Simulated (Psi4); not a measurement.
# CClF3 (SMILES FC(F)(F)Cl) at B3LYP/def2-SVPD

What is the vertical ionisation energy of CClF3 at B3LYP/def2-SVPD? 

The results are computed with Psi4 1.11.

1 further run of the same task is left out (it didn't finish).

**What was measured.**

From NIST CCCBDB, for the gas: dipole moment 0.5 D.

How close the calculation comes is told below.

**1. The system as given**

CClF3: 5 atoms, total charge 0, spin state singlet. As SMILES, `FC(F)(F)Cl`. The coordinates come from a PBE0-D4/def2-TZVP relaxation.

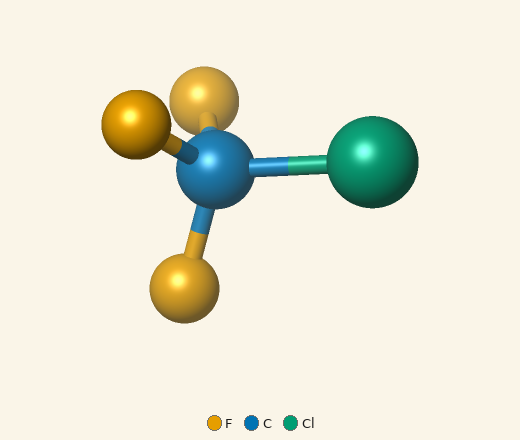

The structure, seen from a chosen angle (fluorine amber, carbon blue, chlorine teal).

**2. The energy at B3LYP/def2-SVPD**

The input, input.dat:

```
memory 1600 mb

molecule {
  0 1
  F      0.40383447     0.03609377     2.50596581
  C     -0.00415740    -0.15590241     0.04932185
  F     -2.36140177    -0.89686402    -0.31577324
  F      1.53389070    -1.88783640    -0.88533669
  Cl     0.52213133     2.76523624    -1.43241240
  units au
  symmetry c1
  no_reorient
  no_com
}

set basis def2-SVPD
set puream true
set e_convergence 1e-09
set d_convergence 1e-08
set scf_type pk
set dft_radial_points 99
set dft_spherical_points 590

e_tot, wfn = energy("b3lyp", return_wfn=True)
oeprop(wfn, "MULLIKEN_CHARGES", "WIBERG_LOWDIN_INDICES", "MAYER_INDICES", title="B3LYP")
```

Launch:

```console
$ psi4 -i input.dat -o output.dat -n 1
```

output.dat, shortened:

```text
[...]
  Running in c1 symmetry.
[...]
  Nuclear repulsion =  251.228625154447599
[...]
  Multiplicity = 1
[...]
  Nalpha       = 25
  Nbeta        = 25
[...]
    Number of basis functions: 116
[...]
   @RKS iter   1:  -797.37946965212541    1.12191e-01   4.63689e-03 DIIS/ADIIS
[...]
   @RKS iter  11:  -797.47082920729019   -1.02318e-12   8.54121e-10 DIIS
[...]
    Orbital Energies [Eh]
    ---------------------
    Doubly Occupied:
       1A   -101.561998     2A    -24.771412     3A    -24.771406
       4A    -24.771392     5A    -10.516130     6A     -9.513713
       7A     -7.283393     8A     -7.272525     9A     -7.272525
      10A     -1.358589    11A     -1.261104    12A     -1.261084
      13A     -0.909343    14A     -0.725736    15A     -0.648051
      16A     -0.648045    17A     -0.611866    18A     -0.517738
      19A     -0.517737    20A     -0.482643    21A     -0.482635
      22A     -0.455232    23A     -0.442933    24A     -0.363522
      25A     -0.363520
[...]
  @RKS Final Energy:  -797.47082920729019
   => Energetics <=
    Nuclear Repulsion Energy =            251.2286251544475988
    One-Electron Energy =               -1602.3669916180476775
    Two-Electron Energy =                 606.1199121503660763
    DFT Exchange-Correlation Energy =     -52.4523748940562271
    Empirical Dispersion Energy =           0.0000000000000000
    VV10 Nonlocal Energy =                  0.0000000000000000
    Total Energy =                       -797.4708292072901941
[...]
 Multipole Moments:
 ------------------------------------------------------------------------------------
     Multipole            Electronic (a.u.)      Nuclear  (a.u.)        Total (a.u.)
 ------------------------------------------------------------------------------------
 L = 1.  Multiply by 2.5417464519 to convert [e a0] to [Debye]
 Dipole X            :         -5.0135772            5.0381988            0.0246216
 Dipole Y            :        -21.1999134           21.3361418            0.1362284
 Dipole Z            :         12.2423484          -12.3113768           -0.0690284
 Magnitude           :                                                    0.1546911
[...]
  Mulliken Charges: (a.u.)
   Center  Symbol    Alpha    Beta     Spin     Total
       1     F     4.67101  4.67101  0.00000 -0.34202
       2     C     2.31269  2.31269  0.00000  1.37463
       3     F     4.67104  4.67104  0.00000 -0.34207
       4     F     4.67103  4.67103  0.00000 -0.34206
       5    CL     8.67423  8.67423  0.00000 -0.34847
   Total alpha = 25.00000, Total beta = 25.00000, Total charge = -0.00000
  Mayer Bond Indices:
[...]
```

Run time: 11 s. Hardware: 1 thread of Intel Xeon 6975P-C (Granite Rapids), shared host; peak memory 0.67 GiB.

**3. The doublet cation at the same level**

The input, input.dat:

```
memory 1.6 GB

molecule system {
  1 2
  F
  C 1 R2
  F 2 R3 1 A3
  F 2 R4 1 A4 3 D4
  Cl 2 R5 1 A5 3 D5

  R2 = 1.321717
  R3 = 1.32177
  A3 = 108.70687
  R4 = 1.321754
  A4 = 108.70932
  D4 = -118.17671
  R5 = 1.755526
  A5 = 110.225
  D5 = 120.90719
  units angstrom
  symmetry c1
}

set {
  reference            uks
  puream               true
  e_convergence        1e-09
  d_convergence        1e-08
  scf_type             pk
  dft_radial_points    99
  dft_spherical_points 590
  maxiter              100
}

E, wfn = energy('b3lyp/def2-SVPD', return_wfn=True)
print_variables()
```

Launch:

```console
$ psi4 -n 1 input.dat output.dat
```

output.dat, shortened:

```text
[...]
  Running in c1 symmetry.
[...]
  Nuclear repulsion =  251.228641838567256
[...]
  Multiplicity = 2
[...]
  Nalpha       = 25
  Nbeta        = 24
[...]
    Number of basis functions: 116
[...]
   @UKS iter   1:  -796.87346287981416    6.18198e-01   4.88052e-03 ADIIS/DIIS
[...]
   @UKS iter  65:  -796.99195570319489   -2.84217e-12   5.62253e-09 DIIS
[...]
   @S^2 Observed:                7.528522523E-01
[...]
    Orbital Energies [Eh]
    ---------------------
    Alpha Occupied:
       1A   -101.960212     2A    -25.030141     3A    -25.011822
       4A    -25.011687     5A    -10.777611     6A     -9.905945
       7A     -7.681799     8A     -7.669891     9A     -7.659146
      10A     -1.602450    11A     -1.507103    12A     -1.497254
      13A     -1.264913    14A     -0.977972    15A     -0.894825
      16A     -0.890553    17A     -0.883972    18A     -0.772108
      19A     -0.756463    20A     -0.744382    21A     -0.727772
      22A     -0.722108    23A     -0.708372    24A     -0.689584
      25A     -0.682912
    Alpha Virtual:
[...]
  @UKS Final Energy:  -796.99195570319489
   => Energetics <=
    Nuclear Repulsion Energy =            251.2286418385672562
    One-Electron Energy =               -1588.0605554217534063
    Two-Electron Energy =                 591.9746091662182153
    DFT Exchange-Correlation Energy =     -52.1346512862269833
    Empirical Dispersion Energy =           0.0000000000000000
    VV10 Nonlocal Energy =                  0.0000000000000000
    Total Energy =                       -796.9919557031948898
[...]
 Multipole Moments:
 ------------------------------------------------------------------------------------
     Multipole            Electronic (a.u.)      Nuclear  (a.u.)        Total (a.u.)
 ------------------------------------------------------------------------------------
 L = 1.  Multiply by 2.5417464519 to convert [e a0] to [Debye]
 Dipole X            :          0.5139954            0.7724542            1.2864496
 Dipole Y            :          0.2544720            0.4624747            0.7169467
 Dipole Z            :          0.2383169            0.3316778            0.5699947
 Magnitude           :                                                    1.5791957
[...]
```

It took 79 s on 1 thread of Intel Xeon 6975P-C (Granite Rapids), shared host; peak memory 0.68 GiB.

**4. Summary of results**

At B3LYP/def2-SVPD:

```
                                          quantity          value
                       singlet CClF3: total energy  -797.47083 Eh
                      singlet CClF3: dipole moment         0.39 D
                        singlet CClF3: HOMO energy       -9.89 eV
                        singlet CClF3: LUMO energy       -0.56 eV
                      singlet CClF3: HOMO–LUMO gap        9.33 eV
                      doublet cation: total energy  -796.99196 Eh
doublet cation: HOMO energy (highest over α and β)      -18.28 eV
 doublet cation: LUMO energy (lowest over α and β)      -16.12 eV
                              doublet cation: ⟨S²⟩          0.753
vertical ionisation energy (to the doublet cation)      13.031 eV
```

What this shows: Removing an electron at fixed nuclei costs 13.03 eV (1257 kJ/mol). −ε(HOMO) before ionisation, 9.89 eV, is 3.14 eV below this ionisation energy. At B3LYP/def2-SVPD: Experiment gives 0.50 D for the dipole moment (NIST CCCBDB), so the computed value is 0.11 D (21 %) too low.
